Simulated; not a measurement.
System: YCrO₄, space group I4_1/amd (No. 141).

The given structure:
```
CELL_PARAMETERS angstrom
-3.55600 3.55600 3.12550
3.55600 -3.55600 3.12550
3.55600 3.55600 -3.12550
ATOMIC_POSITIONS crystal
Y 0.75000 0.25000 0.50000
Y 0.00000 0.00000 0.00000
Cr 0.25000 0.75000 0.50000
Cr 0.50000 0.50000 0.00000
O 0.66800 0.85000 0.18200
O 0.60000 0.91800 0.68200
O 0.66800 0.48600 0.81800
O 0.23600 0.91800 0.31800
O 0.08200 0.76400 0.68200
O 0.15000 0.33200 0.81800
O 0.08200 0.40000 0.31800
O 0.51400 0.33200 0.18200
```

Calculation: all-electron LAPW DFT, collinear spins; energies at scaled volumes of the given cell, shape and fractions fixed, counted from the fit's minimum, third-order Birch-Murnaghan fit. Level: PBE, collinear spin.

```tsv
setting	value
k mesh	6×6×6
occupations	Fermi–Dirac
smearing width	0.05 eV
potentials	all electron LAPW, scalar relativistic
program settings	basis error eV/atom 0.001
```

Predict the energy and pressure against volume. The volume takes the values 12.38, 12.65, 12.91, 13.17, 13.44, 13.70, 13.96 Å³/atom.

A third-order Birch–Murnaghan fit gives V0 = 13.68 Å³/atom, B0 = 159 GPa and B′ = 4.2. The energy is 72.08 meV/atom at volume 12.38 Å³/atom and 2.92 meV/atom at 13.96 Å³/atom; the lowest computed point is at volume 13.70 Å³/atom (0.03 meV/atom), and no other minimum shows. The pressure falls from 19.48 GPa at volume 12.38 Å³/atom to −3.18 GPa at 13.96 Å³/atom, and changes sign near 13.68 Å³/atom.

```tsv
volume (Å³/atom)	energy (meV/atom)	pressure (GPa)
12.38	72.08	19.48
12.65	44.05	14.69
12.91	23.52	10.35
13.17	9.76	6.44
13.44	2.13	2.90
13.70	0.03	-0.29
13.96	2.92	-3.18
```

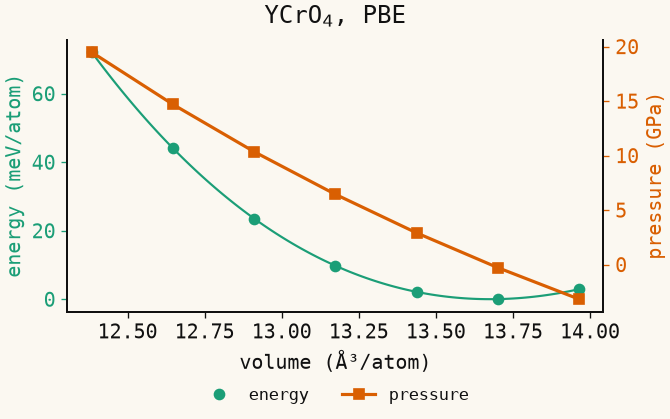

Note: shape and atomic fractions are frozen while scaling, which makes layered, chain and framework solids too stiff.

Time and hardware: the PBE equation of state behind this (12 atoms in its input) needed 9 min (wall time) on 8 threads of Intel Xeon 6975P-C (Granite Rapids). The host was shared, so the time is rough. The program was a development build.
